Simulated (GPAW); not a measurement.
# Br K ELNES/XANES of CsBr (Pm-3m) from DFT, part 3 of 3

Aim: the dependence of the Br K near-edge features of CsBr (Pm-3m) on volume.

GPAW 26.7.0; X-ray absorption from dipole matrix elements to empty bands, plane-wave PAW PBE.

So far. Step 4 (Spectrum with FCH, Br atom 2): The energy difference (zero at 13514 eV) isn't read as a photon energy: for so heavy an absorber the terms left out (the hole's spin, the functional's error) amount to tens of eV or more. Step 6 (Spectrum with FCH, Br atom 2): The scaled spectrum changes by 6 % r.m.s. The highest intensity below 24 eV goes from 3.8 eV (1.70) to 3.6 eV (1.72).

The database entry behind the starting cell differs from later determinations by our own check (0.1 to 0.3 % short, probably kX units), so it need not match the best structure at ambient conditions.

## 8. Spectrum with FCH, Br atom 2

Shorter bonds are expected to push antibonding states and scattering resonances up, and longer ones down; the cell is scaled to test that.

Changed against the first core-hole run: volume scale from 1 to 1.03.

Contents of xas.py:

```python
import numpy as np
from ase import Atoms
from ase.parallel import parprint, paropen
from gpaw import GPAW, PW, FermiDirac, Mixer, MixerDif, setup_paths
from gpaw.test import gen
setup_paths.insert(0, '.')
gen('Br', name='fch1s', xcname='PBE', corehole=(1, 0, 1), write_xml=True)
from gpaw.mpi import world
world.barrier()

atoms = Atoms('Cs2Br2',
    cell=[[4.3284384, 0, 4.3284384],
     [0, 4.3284384, 4.3284384],
     [-4.3284384, 0, 4.3284384]],
    scaled_positions=[[0, 0, 0],
     [0.5, 0, 0.5],
     [0.25, 0.5, 0.75],
     [0.75, 0.5, 0.25]],
    pbc=True)
atoms.calc = calc = GPAW(legacy_gpaw=True, mode=PW(430), xc='PBE', setups={2: 'fch1s'},
    kpts={'size': (4, 4, 4), 'gamma': True}, occupations=FermiDirac(0.02),
    charge=0, mixer=Mixer(0.1, 5, 50), maxiter=150,
    convergence={'density': 0.0001}, txt='scf.txt')
energy = atoms.get_potential_energy() + calc.get_reference_energy()
ef = calc.get_fermi_level()
out = dict(energy=energy, fermi=ef, forces=atoms.get_forces().tolist())
parprint(f'all-electron energy {energy:.4f} eV, Fermi level {ef:.4f} eV')
ev = np.array([[calc.get_eigenvalues(k, s) for k in range(len(calc.get_ibz_k_points()))] for s in range(calc.get_number_of_spins())])
out['homo'], out['lumo'], out['counts'] = ev[ev < ef].max(), ev[ev > ef].min(), sorted(set((ev < ef).sum((0, 2)).tolist()))
out['filled'] = (ev[:, 0] < ef).sum(1).tolist()

from ase.units import Ha
from gpaw.xas import dipole_matrix_elements
nb = int(calc.get_number_of_electrons() / 2) + 99
top, nb = nb, nb + 8 + nb // 12
nscf = calc.fixed_density(kpts={'size': (5, 5, 5), 'gamma': True}, nbands=nb,
    convergence={'bands': top, 'eigenstates': 1e-5}, maxiter=60, txt='nscf.txt')
cell = atoms.cell.array
ops = [cell.T @ U.T @ np.linalg.inv(cell.T) for U in nscf.wfs.kd.symmetry.op_scc]
filled = [16]  # bands filled in the ground state, by spin
E = np.arange(-6, 34, 0.1)
fwhm = np.interp(E, [4, 25], [2.52, 3.5])
Y, X, zero, highest = 0, 0, 1e9, 1e9
for spin in range(nscf.get_number_of_spins()):
    wfs = nscf.wfs
    A = dipole_matrix_elements(wfs.setups[2])
    eps = np.zeros((wfs.kd.nibzkpts, nb))
    d = np.zeros((3, A.shape[1], wfs.kd.nibzkpts, nb), complex)
    for kpt in wfs.kpt_u:
        if kpt.s == spin and 2 in kpt.P_ani:
            eps[kpt.k] = kpt.eps_n * Ha
            d[:, :, kpt.k] = (kpt.weight * wfs.nspins / 2) ** 0.5 * np.inner(A, kpt.P_ani[2])
    world.sum(eps)
    world.sum(d)
    T = np.einsum('amkn,bmkn->abkn', d, d.conj()).real
    T = sum(np.einsum('ai,ijkn,bj->abkn', R, T, R) for R in ops) / len(ops)
    empty = np.ones_like(eps, bool) & (np.arange(nb) >= filled[spin])
    zero, highest = min(zero, eps[empty].min()), min(highest, eps[:, top - 1].min())
    lines = [(eps, T, empty)] if spin == 0 else lines + [(eps, T, empty)]
for eps, T, empty in lines:
    f = np.einsum('aakn->akn', T).reshape(3, -1)
    x = eps.ravel() - zero
    w = np.interp(x, E, fwhm) / 2.35482
    g = np.exp(-0.5 * ((E[:, None] - x) / w) ** 2) / (w * (2 * np.pi) ** 0.5)
    Y = Y + (f * empty.ravel()) @ g.T
    X = X + (f * ~empty.ravel()) @ g.T
out.update(E=E.round(2).tolist(), xas=Y.tolist(), xes=X.tolist(), zero=zero, valid=highest - zero, nk=len(eps), nb=nb)
for i in range(0, len(E), 10):
    parprint(f'{E[i]:7.2f}', *(f'{v:10.3e}' for v in Y[:, i]))
import json
with paropen('out.json', 'w') as f:
    json.dump(out, f)
```

On the command line:

```console
> OMP_NUM_THREADS=1 mpirun -n 2 gpaw python xas.py
```

Numbers of over 12 decimals in the logs are rounded to 6 here.

Output:

```text
Input parameters:
  convergence: {density: 0.0001}
  kpts: {gamma: True,
         size: (4, 4, 4)}
  maxiter: 150
  mixer: {backend: pulay,
          beta: 0.1,
          method: separate,
          nmaxold: 5,
          weight: 50}
  mode: {ecut: 430.0,
         name: pw}
  occupations: {fixmagmom: False,
                name: fermi-dirac,
                width: 0.02}
  setups: {2: fch1s}
  xc: PBE

Initialize ...

[...]
*p    :     0.280072
*d    :     0.000000
--------------------------------

Diagonalizing with gridspacing h=0.050

state   all-electron     PAW
-------------------------------
4s:      -1.228666    -1.229545
4p:      -0.719928    -0.720459
*d:                   -0.136711
*f:                   -0.017087
-------------------------------
all-electron energy -551909.3666 eV, Fermi level 3.9673 eV
[...]
32.00  6.138e-08  6.138e-08  6.138e-08
  33.00  6.075e-08  6.075e-08  6.075e-08
[key lines of the parts left out:]
Converged after 17 iterations.
Dipole moment: (-0.802149, -0.000000, 0.000000) |e|*Ang
Free energy:    -26.960155
Fermi level: 3.96732
```

Elapsed: 51 s, on 2 MPI ranks of Arm Neoverse V2, shared host; peak memory 0.27 GiB.

| E (eV) | first run | this run |
| --- | --- | --- |
| -2.0 | 0.00 | 0.00 |
| -1.0 | 0.02 | 0.02 |
| 0.0 | 0.12 | 0.11 |
| 1.0 | 0.42 | 0.40 |
| 2.0 | 0.95 | 0.93 |
| 3.0 | 1.53 | 1.52 |
| 4.0 | 1.67 | 1.66 |
| 5.0 | 1.20 | 1.18 |
| 6.0 | 0.72 | 0.70 |
| 7.0 | 0.64 | 0.64 |
| 8.0 | 0.76 | 0.76 |
| 9.0 | 0.82 | 0.81 |
| 10.0 | 0.87 | 0.87 |
| 11.0 | 0.93 | 0.93 |
| 12.0 | 0.96 | 0.98 |
| 13.0 | 1.02 | 1.05 |
| 14.0 | 1.13 | 1.18 |
| 15.0 | 1.23 | 1.27 |
| 16.0 | 1.24 | 1.24 |
| 17.0 | 1.16 | 1.14 |
| 18.0 | 1.07 | 1.05 |
| 19.0 | 1.02 | 1.02 |
| 20.0 | 1.01 | 1.01 |
| 21.0 | 1.03 | 1.05 |
| 22.0 | 1.10 | 1.12 |
| 23.0 | 1.17 | 1.19 |
| 24.0 | 1.19 | 1.20 |
| 25.0 | 1.18 | 1.20 |
| 26.0 | 1.18 | 1.22 |
| 27.0 | 1.23 | 1.28 |
| 28.0 | 1.28 | 1.29 |
| 29.0 | 1.26 | 1.20 |
| 30.0 | 1.14 | 1.06 |

Against the first run the r.m.s. difference is 2 %. The highest intensity below 24 eV stays at 3.8 eV.

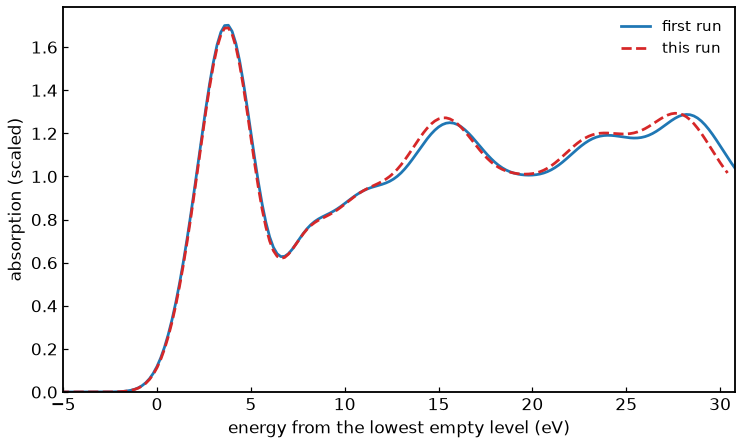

The effect of the change (volume scale from 1 to 1.03).

The photon energy of the zero moves by -0.11 eV.

## 9. Supercell without a hole, the energy reference

The cell changes for the next run, so it gets a reference energy of its own.

The cell differs from the one that the last finished run ended in (a 6.121 → 6.238 Å, b 6.121 → 6.238 Å, c 6.121 → 6.238 Å).

Contents of scf.py:

```python
import numpy as np
from ase import Atoms
from ase.parallel import parprint, paropen
from gpaw import GPAW, PW, FermiDirac, Mixer, MixerDif, setup_paths
from gpaw.test import gen
setup_paths.insert(0, '.')
gen('Br', name='nch1s', xcname='PBE', corehole=(1, 0, 0), write_xml=True)
from gpaw.mpi import world
world.barrier()

atoms = Atoms('Cs2Br2',
    cell=[[4.41090461, 0, 4.41090461],
     [0, 4.41090461, 4.41090461],
     [-4.41090461, 0, 4.41090461]],
    scaled_positions=[[0, 0, 0],
     [0.5, 0, 0.5],
     [0.25, 0.5, 0.75],
     [0.75, 0.5, 0.25]],
    pbc=True)
atoms.calc = calc = GPAW(legacy_gpaw=True, mode=PW(430), xc='PBE', setups={2: 'nch1s'},
    kpts={'size': (4, 4, 4), 'gamma': True}, occupations=FermiDirac(0.02),
    charge=0, mixer=Mixer(0.1, 5, 50), maxiter=150,
    convergence={'density': 0.0001}, txt='scf.txt')
energy = atoms.get_potential_energy() + calc.get_reference_energy()
ef = calc.get_fermi_level()
out = dict(energy=energy, fermi=ef, forces=atoms.get_forces().tolist())
parprint(f'all-electron energy {energy:.4f} eV, Fermi level {ef:.4f} eV')
ev = np.array([[calc.get_eigenvalues(k, s) for k in range(len(calc.get_ibz_k_points()))] for s in range(calc.get_number_of_spins())])
out['homo'], out['lumo'], out['counts'] = ev[ev < ef].max(), ev[ev > ef].min(), sorted(set((ev < ef).sum((0, 2)).tolist()))
out['filled'] = (ev[:, 0] < ef).sum(1).tolist()
import json
with paropen('out.json', 'w') as f:
    json.dump(out, f)
```

On the command line:

```console
> OMP_NUM_THREADS=1 mpirun -n 2 gpaw python scf.py
```

Output:

```text
Input parameters:
  convergence: {density: 0.0001}
  kpts: {gamma: True,
         size: (4, 4, 4)}
  maxiter: 150
  mixer: {backend: pulay,
          beta: 0.1,
          method: separate,
          nmaxold: 5,
          weight: 50}
  mode: {ecut: 430.0,
         name: pw}
  occupations: {fixmagmom: False,
                name: fermi-dirac,
                width: 0.02}
  setups: {2: nch1s}
  xc: PBE

Initialize ...

[...]
4s(2) :    -0.739423     1.281786
*s    :     0.260577
4p(5) :    -0.288869     1.012387
*p    :     0.711131
*d    :     0.000000
--------------------------------

Diagonalizing with gridspacing h=0.050

state   all-electron     PAW
-------------------------------
4s:      -0.739423    -0.739830
4p:      -0.288869    -0.289260
*d:                    0.042394
*f:                    0.074501
-------------------------------
all-electron energy -565416.6112 eV, Fermi level 3.2187 eV
[key lines of the parts left out:]
Converged after 15 iterations.
Dipole moment: (-0.000000, -0.000000, -0.000000) |e|*Ang
Free energy:    -11.961908
Fermi level: 3.21869
```

It took 8.3 s on 2 MPI ranks; peak memory 0.2 GiB.

Reference energy: -565416.611 eV with the cores included.

## 10. Spectrum with FCH, Br atom 2

Shorter bonds are expected to push antibonding states and scattering resonances up, and longer ones down; the cell is scaled to test that.

Changed against the first core-hole run: volume scale from 1 to 1.09.

Changes to xas.py since step 8:

```diff
@@ -11,5 +11,5 @@
 atoms = Atoms('Cs2Br2',
-    cell=[[4.3284384, 0, 4.3284384],
-     [0, 4.3284384, 4.3284384],
-     [-4.3284384, 0, 4.3284384]],
+    cell=[[4.41090461, 0, 4.41090461],
+     [0, 4.41090461, 4.41090461],
+     [-4.41090461, 0, 4.41090461]],
     scaled_positions=[[0, 0, 0],
@@ -33,5 +33,5 @@
 from gpaw.xas import dipole_matrix_elements
-nb = int(calc.get_number_of_electrons() / 2) + 99
+nb = int(calc.get_number_of_electrons() / 2) + 105
 top, nb = nb, nb + 8 + nb // 12
-nscf = calc.fixed_density(kpts={'size': (5, 5, 5), 'gamma': True}, nbands=nb,
+nscf = calc.fixed_density(kpts={'size': (4, 4, 4), 'gamma': True}, nbands=nb,
     convergence={'bands': top, 'eigenstates': 1e-5}, maxiter=60, txt='nscf.txt')
```

On the command line:

```console
> OMP_NUM_THREADS=1 mpirun -n 2 gpaw python xas.py
```

Output:

```text
Input parameters:
  convergence: {density: 0.0001}
  kpts: {gamma: True,
         size: (4, 4, 4)}
  maxiter: 150
  mixer: {backend: pulay,
          beta: 0.1,
          method: separate,
          nmaxold: 5,
          weight: 50}
  mode: {ecut: 430.0,
         name: pw}
  occupations: {fixmagmom: False,
                name: fermi-dirac,
                width: 0.02}
  setups: {2: fch1s}
  xc: PBE

Initialize ...

[...]
*p    :     0.280072
*d    :     0.000000
--------------------------------

Diagonalizing with gridspacing h=0.050

state   all-electron     PAW
-------------------------------
4s:      -1.228666    -1.229545
4p:      -0.719928    -0.720459
*d:                   -0.136711
*f:                   -0.017087
-------------------------------
all-electron energy -551908.9988 eV, Fermi level 3.4532 eV
[...]
32.00  6.251e-08  6.251e-08  6.251e-08
  33.00  6.219e-08  6.219e-08  6.219e-08
[key lines of the parts left out:]
Converged after 18 iterations.
Dipole moment: (-0.852190, -0.000000, -0.000000) |e|*Ang
Free energy:    -26.592347
Fermi level: 3.45323
```

The job ended after 46 s (2 MPI ranks; peak memory 0.27 GiB; 92 s of CPU time).

| E (eV) | first run | this run |
| --- | --- | --- |
| -2.0 | 0.00 | 0.00 |
| -1.0 | 0.02 | 0.02 |
| 0.0 | 0.12 | 0.11 |
| 1.0 | 0.42 | 0.39 |
| 2.0 | 0.95 | 0.91 |
| 3.0 | 1.53 | 1.49 |
| 4.0 | 1.67 | 1.62 |
| 5.0 | 1.20 | 1.12 |
| 6.0 | 0.72 | 0.67 |
| 7.0 | 0.64 | 0.64 |
| 8.0 | 0.76 | 0.74 |
| 9.0 | 0.82 | 0.81 |
| 10.0 | 0.87 | 0.87 |
| 11.0 | 0.93 | 0.94 |
| 12.0 | 0.96 | 1.02 |
| 13.0 | 1.02 | 1.14 |
| 14.0 | 1.13 | 1.28 |
| 15.0 | 1.23 | 1.32 |
| 16.0 | 1.24 | 1.21 |
| 17.0 | 1.16 | 1.10 |
| 18.0 | 1.07 | 1.05 |
| 19.0 | 1.02 | 1.02 |
| 20.0 | 1.01 | 1.02 |
| 21.0 | 1.03 | 1.10 |
| 22.0 | 1.10 | 1.19 |
| 23.0 | 1.17 | 1.22 |
| 24.0 | 1.19 | 1.21 |
| 25.0 | 1.18 | 1.25 |
| 26.0 | 1.18 | 1.31 |
| 27.0 | 1.23 | 1.30 |
| 28.0 | 1.28 | 1.18 |
| 29.0 | 1.26 | 1.03 |
| 30.0 | 1.14 | 0.95 |

This run also has another mesh (4×4×4 against 5×5×5), so the 7 % r.m.s. difference can't be laid on the changed setting alone. The highest intensity below 24 eV goes from 3.8 eV (1.70) to 3.6 eV (1.66).

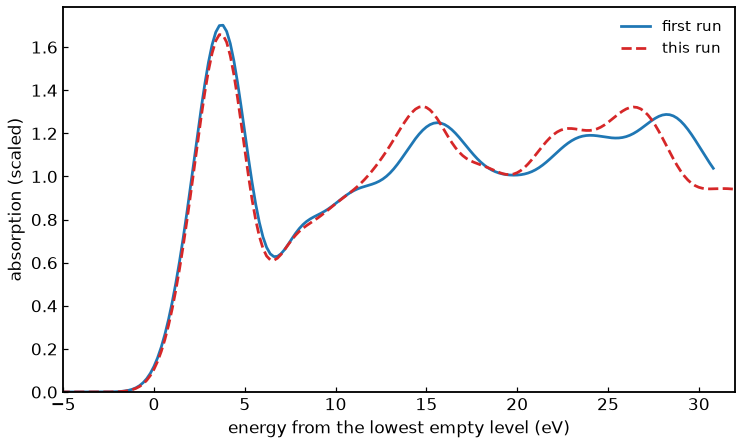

The effect of the change (volume scale from 1 to 1.09).

The photon energy of the zero moves by -0.31 eV.

## 11. The volumes side by side

| volume | nearest distance (Å) | shift of the zero (eV) | maximum 1 (eV above own zero) | maximum 2 (eV above own zero) |
| --- | --- | --- | --- | --- |
| 0.91 | 3.597 | +0.40 | 3.6 | 16.6 |
| 1 | 3.712 | +0.00 | 3.8 | 15.6 |
| 1.03 | 3.749 | -0.11 | 3.8 | 15.4 |
| 1.09 | 3.820 | -0.31 | 3.6 | 14.8 |

The curves, each shifted by its zero's change so that they share one photon-energy axis, counted from the zero at V × 1:

```csv
E (eV),V × 0.91,V × 1,V × 1.03,V × 1.09
-2.0,0.00,0.00,0.00,0.00
-1.0,0.01,0.02,0.02,0.03
0.0,0.08,0.12,0.13,0.17
1.0,0.31,0.42,0.45,0.52
2.0,0.77,0.95,1.00,1.10
3.0,1.37,1.53,1.56,1.60
4.0,1.72,1.67,1.63,1.51
5.0,1.46,1.20,1.11,0.94
6.0,0.94,0.72,0.68,0.62
7.0,0.66,0.64,0.65,0.67
8.0,0.72,0.76,0.77,0.77
9.0,0.82,0.82,0.82,0.83
10.0,0.87,0.87,0.88,0.89
11.0,0.93,0.93,0.94,0.96
12.0,0.96,0.96,0.98,1.06
13.0,0.95,1.02,1.07,1.19
14.0,0.97,1.13,1.19,1.31
15.0,1.05,1.23,1.27,1.30
16.0,1.14,1.24,1.24,1.17
17.0,1.18,1.16,1.13,1.08
18.0,1.14,1.07,1.05,1.04
19.0,1.06,1.02,1.01,1.01
20.0,1.00,1.01,1.01,1.04
21.0,0.99,1.03,1.06,1.13
22.0,1.00,1.10,1.13,1.21
23.0,1.06,1.17,1.19,1.22
24.0,1.13,1.19,1.20,1.22
25.0,1.16,1.18,1.20,1.27
26.0,1.16,1.18,1.23,1.32
27.0,1.12,1.23,1.28,1.27
28.0,1.12,1.28,1.28,1.13
29.0,1.17,1.26,1.19,0.99
30.0,1.25,1.14,1.05,0.94
```

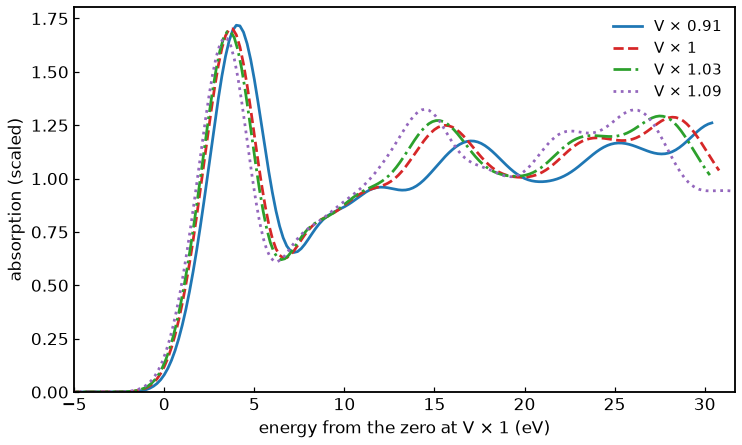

The edge at each volume, on one photon-energy scale.

## 12. Summary of results

```
absorber and edge             : Br K, atom 2 of the ground-state input (counted from 1)
surroundings                  : 8 Cs at 3.71 Å (cubic, site symmetry m-3m)
highest intensity below 24 eV : 3.8 eV above the zero, height 1.70
```

What this shows: From V × 0.91 to V × 1.09 the nearest distance grows by 0.223 Å and the zero moves by -0.71 eV. Above their own zero, the maxima move from 3.6 to 3.6 eV and from 16.6 to 14.8 eV. The one highest in energy moves most, in the direction that the rule ΔE·R² ≈ constant for scattering resonances gives. The meshes differ between volumes, which adds to the changes. The Br K edge of atom 2, with 8 Cs at 3.71 Å (cubic, site symmetry m-3m), has its highest intensity of the first 24 eV at 3.8 eV above the zero, 1.7 times the mean level of the first 20 eV (Gaussian full width 2.52 eV up to 4 eV, rising linearly to 3.5 eV at 25 eV). The script folds with a Gaussian, whereas the core hole's own line is a Lorentzian, so the onset is too steep and the first peak too high. The holes are only 6.1 Å apart, so the shape is probably not converged with cell size; no larger cell was run here. Lifetime broadening is put in by hand, and intensities beyond about 20 eV depend on it and on the partial waves. The structure is a published determination, not relaxed.

[Banner, clock and machine lines of the logs are left out without a mark of their own.]

[Logs are printed without paths, hosts, clocks, repeated set-up lines and the standing remarks that a program may print on its own settings, such as how far it seeks lower states.]

[Hosts, paths, dates, database ids (printed as entryN), source tags and the programs' standing remarks are cut or masked in the printed files.]

[Lists of maxima count a maximum above −3 eV only where it reaches 4 % of the highest in the window and stands out from its surroundings by 2 % of it (1.5 % where it reaches 55 %); shoulders and weaker maxima are passed over, and of the rest the first, up to two pre-edge ones and the few strongest are named.]
